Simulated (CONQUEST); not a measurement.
Polarisation calculation of GaSb

- system: GaSb (Imm2, 32 atoms in the cell)
- method: Kohn-Sham DFT of a periodic cell, PBE, PseudoDojo NC PBE, no spin polarisation (CONQUEST 1.3)

The structure derives from an entry of the Crystallography Open Database. It belongs to a series of runs on one base structure; here: edges of the box strained at random at fixed volume.

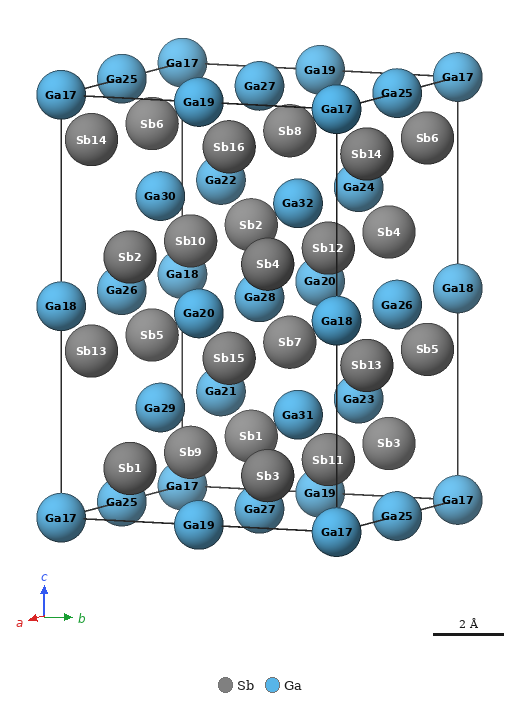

*The input geometry (spheres-only view of the cell of the calculation, seen slightly off an axis; atoms are numbered from 1 in the order of the input).*

## Input file
```
IO.Title GaSb
IO.Coordinates coords.dat
IO.FractionalAtomicCoords F
IO.Iprint 2
IO.Iprint_init 1
General.NumberOfSpecies 2
General.PseudopotentialType hamann
AtomMove.TypeOfRun static
AtomMove.FullStress T
Grid.GridCutoff 100
DM.SolutionMethod diagon
Diag.MPMesh T
Diag.GammaCentred T
Diag.MPMeshX 1
Diag.MPMeshY 1
Diag.MPMeshZ 1
Diag.kT 0.00367493
minE.SCTolerance 1e-6
SC.MaxIters 100
IO.AtomChargeOutput T
SC.KerkerPreCondition T
SC.KerkerFactor 0.3
SC.LinearMixingFactor 0.3
General.CalcPol T
General.PolDir 0
%block ChemicalSpeciesLabel
1 121.750 Sb
2 69.720 Ga
%endblock
```

Run on 1 thread of Intel Xeon (Sapphire Rapids), 16 GiB of memory available, shared host.

Launched with:
```bash
Conquest
```

## What the program printed
```
Simulation cell dimensions:    16.2601 a0 x    16.3999 a0 x    23.1805 a0

      Atomic coordinates (a0)
         Atom         X         Y         Z  Species
            1    0.0000    4.1000    2.8976        1
            2    0.0000    4.1000   14.4878        1
            3    0.0000   12.2999    2.8976        1
            4    0.0000   12.2999   14.4878        1
            5    4.0650    0.0000    8.6927        1
            6    4.0650    0.0000   20.2829        1
            7    4.0650    8.1999    8.6927        1
            8    4.0650    8.1999   20.2829        1
            9    8.1300    4.1000    2.8976        1
           10    8.1300    4.1000   14.4878        1
           11    8.1300   12.2999    2.8976        1
           12    8.1300   12.2999   14.4878        1
           13   12.1950    0.0000    8.6927        1
           14   12.1950    0.0000   20.2829        1
           15   12.1950    8.1999    8.6927        1
           16   12.1950    8.1999   20.2829        1
           17    0.0000    0.0000    0.0000        2
           18    0.0000    0.0000   11.5902        2
           19    0.0000    8.1999    0.0000        2
           20    0.0000    8.1999   11.5902        2
           21    4.0650    4.1000    5.7951        2
           22    4.0650    4.1000   17.3853        2
           23    4.0650   12.2999    5.7951        2
           24    4.0650   12.2999   17.3853        2
           25    8.1300    0.0000    0.0000        2
           26    8.1300    0.0000   11.5902        2
           27    8.1300    8.1999    0.0000        2
           28    8.1300    8.1999   11.5902        2
           29   12.1950    4.1000    5.7951        2
           30   12.1950    4.1000   17.3853        2
           31   12.1950   12.2999    5.7951        2
           32   12.1950   12.2999   17.3853        2

         Monkhorst-Pack mesh:   1 x   1 x   1 gamma-centred
        This calculation includes non-local pseudopotentials,
         with a maximum core radius of      8.05697590

    Job title: GaSb
    Job to be run: static calculation

    Ground state search:
      Support functions represented with PAO basis
      1:1 PAO to SF mapping
      Non-spin-polarised electrons
      Solving for the K matrix using diagonalisation
      Using Fermi-Dirac smearing

    Integration grid size:     80 x   80 x  108

    Integration grid spacing:  0.203 a0 x 0.205 a0 x 0.215 a0

    Number of species:  2
    --------------------------------------------------------
    |   #  mass (au)  Charge (e)  SF Rad (a0)  NSF  Label  |
    --------------------------------------------------------
    |   1    121.750      15.000        7.727   14  Sb     |
    |   2     69.720      13.000        8.371   14  Ga     |
    --------------------------------------------------------
          SCF tolerance:                 0.00000100
          SCF iterations:               100

    The functional used will be GGA PBE96

           radial cut-off to be used is taken to be max PAO cut-off radius for this species:    7.435009

           greatest ang. mom. for making density from PAOs:  2

           radial cut-off to be used is taken to be max PAO cut-off radius for this species:    8.056976

           greatest ang. mom. for making density from PAOs:  2
    Minimum blocs/proc is    10800. Maximum blocs/proc is    10800
    set_atom_dens: In set_atomic_density, electrons :     448.000000000000
 matrix_size & matrix_size_padH =          448         448

    Screened ion int: energy:   -2070.491581235411 Ha

    new_SC_potl: Starting.  Tolerance:  0.10000E-05

    PulayMixSC: Starting Pulay mixing, A_up =  0.300 A_dn =  0.300
    PulayMixSC: Spin non-polarised calculation.
    PulayMixSC: with Kerker preconditioning, q0 =  0.300
          Harris-Foulkes Energy            :     -2677.923478621335562 Ha
          GroundState Energy (E-(1/2)TS)   :     -2677.931011705099991 Ha
          Free Energy (E-TS)               :     -2677.938544788863965 Ha
          DFT Total Energy                 :     -2677.748868791387395 Ha
          Total number of electrons        :       448.000000000017678
    PulayMixSC: Pulay iteration     1 residual:              0.54132E-03
          Harris-Foulkes Energy            :     -2677.889121516416708 Ha
          GroundState Energy (E-(1/2)TS)   :     -2677.897100606786807 Ha
          Free Energy (E-TS)               :     -2677.905079697156907 Ha
          DFT Total Energy                 :     -2677.771702533079861 Ha
          Total number of electrons        :       448.000106041538061
    PulayMixSC: Pulay iteration     2 residual:              0.44223E-03
          Harris-Foulkes Energy            :     -2677.817149963900192 Ha
          GroundState Energy (E-(1/2)TS)   :     -2677.827177106613817 Ha
          Free Energy (E-TS)               :     -2677.837204249327442 Ha
          DFT Total Energy                 :     -2677.816284460442148 Ha
          Total number of electrons        :       448.000461965081399
    PulayMixSC: Pulay iteration     3 residual:              0.13000E-03
          Harris-Foulkes Energy            :     -2677.816412805203072 Ha
          GroundState Energy (E-(1/2)TS)   :     -2677.826802013845281 Ha
          Free Energy (E-TS)               :     -2677.837191222487490 Ha
          DFT Total Energy                 :     -2677.817017119673437 Ha
          Total number of electrons        :       448.000328065228018
    PulayMixSC: Pulay iteration     4 residual:              0.27724E-04
          Harris-Foulkes Energy            :     -2677.816716245489260 Ha
          GroundState Energy (E-(1/2)TS)   :     -2677.827039200022682 Ha
          Free Energy (E-TS)               :     -2677.837362154556558 Ha
          DFT Total Energy                 :     -2677.817168643629884 Ha
          Total number of electrons        :       448.000309447573386
    PulayMixSC: Pulay iteration     5 residual:              0.18471E-04
          Harris-Foulkes Energy            :     -2677.817429104708935 Ha
          GroundState Energy (E-(1/2)TS)   :     -2677.827601594573935 Ha
          Free Energy (E-TS)               :     -2677.837774084438934 Ha
          DFT Total Energy                 :     -2677.817481035552646 Ha
          Total number of electrons        :       448.000333277663572
    PulayMixSC: Pulay iteration     6 residual:              0.44117E-05
          Harris-Foulkes Energy            :     -2677.817492240402316 Ha
          GroundState Energy (E-(1/2)TS)   :     -2677.827648811995005 Ha
          Free Energy (E-TS)               :     -2677.837805383587693 Ha
          DFT Total Energy                 :     -2677.817513415762733 Ha
          Total number of electrons        :       448.000329785272527
    PulayMixSC: Pulay iteration     7 residual:              0.29176E-05
          Harris-Foulkes Energy            :     -2677.817574375839285 Ha
          GroundState Energy (E-(1/2)TS)   :     -2677.827699947441488 Ha
          Free Energy (E-TS)               :     -2677.837825519043690 Ha
          DFT Total Energy                 :     -2677.817575996247797 Ha
          Total number of electrons        :       448.000324777373237
    PulayMixSC: Pulay iteration     8 residual:              0.13034E-05
          Harris-Foulkes Energy            :     -2677.817579960010789 Ha
          GroundState Energy (E-(1/2)TS)   :     -2677.827703664680939 Ha
          Free Energy (E-TS)               :     -2677.837827369351089 Ha
          DFT Total Energy                 :     -2677.817579713976556 Ha
          Total number of electrons        :       448.000326997950367
    PulayMixSC: Pulay iteration     9 residual:              0.95535E-06
    PulayMixSC: Reached SCF tolerance of  0.95535E-06 after      9 iterations
      | Number of electrons      =       448.000327
      |* band energy as 2Tr[K.H] =      -359.116433708134821 Ha
      |  screened ion-ion energy =     -2070.491581235411104 Ha
      |  Ha correction           =        12.874440966303302 Ha
      |  XC correction           =      -261.083667653232737 Ha
      | GS Energy as E-(1/2)TS   =     -2677.827703664680939 Ha
      | Free Energy as E-TS      =     -2677.837827369351089 Ha
      |* Harris-Foulkes energy   =     -2677.817579960010789 Ha
      |* DFT total energy        =     -2677.817579713976556 Ha
      |  estimated accuracy      =        -0.000000246034233 Ha

      ========================================================

                    Bulk Polarization
                    ==================

WARNING: This system may be metallic: please take care with polarisation

    Direction:  1
    Total polarisation:        0.263049365750E-02 e / Bohr^2
    Quantum of polarisation:   0.263049365758E-02 e / Bohr^2
    Total polarisation:        0.150503079813E+00 C / m^2
    Direction:  2
    Total polarisation:        0.706928076744E-13 e / Bohr^2
    Quantum of polarisation:   0.265311305592E-02 e / Bohr^2
    Total polarisation:        0.404467246870E-11 C / m^2
    Direction:  3
    Total polarisation:        0.353911351419E-02 e / Bohr^2
    Quantum of polarisation:   0.375004978064E-02 e / Bohr^2
    Total polarisation:        0.202489552549E+00 C / m^2

    force: Forces on atoms (Ha/a0)
    force:  Atom   X              Y              Z
    force:     1  -0.0000000000  -0.0000000001  -0.0022065061
    force:     2  -0.0000000000  -0.0000000001  -0.0022065061
    force:     3  -0.0000000000   0.0000000001  -0.0022065061
    force:     4  -0.0000000000   0.0000000001  -0.0022065061
    force:     5   0.0000000001   0.0000000000  -0.0022065061
    force:     6   0.0000000001   0.0000000000  -0.0022065061
    force:     7   0.0000000001  -0.0000000002  -0.0022065061
    force:     8   0.0000000001  -0.0000000002  -0.0022065061
    force:     9   0.0000000002  -0.0000000001  -0.0022065061
    force:    10   0.0000000002  -0.0000000001  -0.0022065061
    force:    11   0.0000000002   0.0000000001  -0.0022065061
    force:    12   0.0000000002   0.0000000001  -0.0022065061
    force:    13  -0.0000000001   0.0000000000  -0.0022065061
    force:    14  -0.0000000001   0.0000000000  -0.0022065061
    force:    15  -0.0000000001  -0.0000000002  -0.0022065061
    force:    16  -0.0000000001  -0.0000000002  -0.0022065061
    force:    17   0.0000000000  -0.0000000000   0.0022334042
    force:    18   0.0000000000  -0.0000000000   0.0022334042
    force:    19   0.0000000000  -0.0000000001   0.0022334042
    force:    20   0.0000000000  -0.0000000001   0.0022334042
    force:    21   0.0000000001  -0.0000000001   0.0022334045
    force:    22   0.0000000001  -0.0000000001   0.0022334045
    force:    23   0.0000000001   0.0000000001   0.0022334045
    force:    24   0.0000000001   0.0000000001   0.0022334044
    force:    25   0.0000000001  -0.0000000000   0.0022334042
    force:    26   0.0000000001  -0.0000000000   0.0022334042
    force:    27   0.0000000001  -0.0000000001   0.0022334042
    force:    28   0.0000000001  -0.0000000001   0.0022334042
    force:    29  -0.0000000001  -0.0000000001   0.0022334045
    force:    30  -0.0000000001  -0.0000000001   0.0022334044
    force:    31  -0.0000000001   0.0000000001   0.0022334045
    force:    32  -0.0000000001   0.0000000001   0.0022334044

    force: Maximum force :        0.00223340(Ha/a0) on atom        21 in z direction
    force: Force Residual:        0.00222000 Ha/a0
    force: Total stress:        -10.01686326     0.00000000     0.00000000 GPa
                            -0.00000000    -9.03172304     0.00000000
                             0.00000000     0.00000000    -3.81812438
    force: Average pressure:      7.62223689 GPa

    force: Finished force
    get_E_and_F: Change in energy during last step of electronic optimisation: -0.55842E-05

    BIBLIOGRAPHY: Please consider citing the following references in the conquest.bib file

    CONQUEST:         Bowler2002pt, Miyazaki2004, Nakata2020
    Basis:            Bowler2019
    DM:               Bowler:2006xr
    Pseudopotentials: Hamann2013, Bowler2019
    XC functional:    Perdew1996

    Warnings written to file Conquest_warnings; please check
```

## Summary

```csv
quantity,value
outcome,converged
space group (tolerance 0.01 Å),Imm2 (44)
electrons treated,448
free energy,−72867.6794 eV
Fermi energy of the self-consistent step,−4.360 eV
gap on the k-point mesh,0.28 eV
pressure,7.62 GPa
largest force (length of the vector),0.115 eV/Å
wall time,3.5 min
peak memory,4.2 GiB
```

## Remarks

Settings chosen away from the usual ones: edges of the box strained at random at fixed volume. The settings depart from the standard set-up of this series, which can bear on the numbers. Further notes kept with the run: buildK: This system may be metallic: please take care with polarisation. Points of doubt noted for this run: small atomic basis.
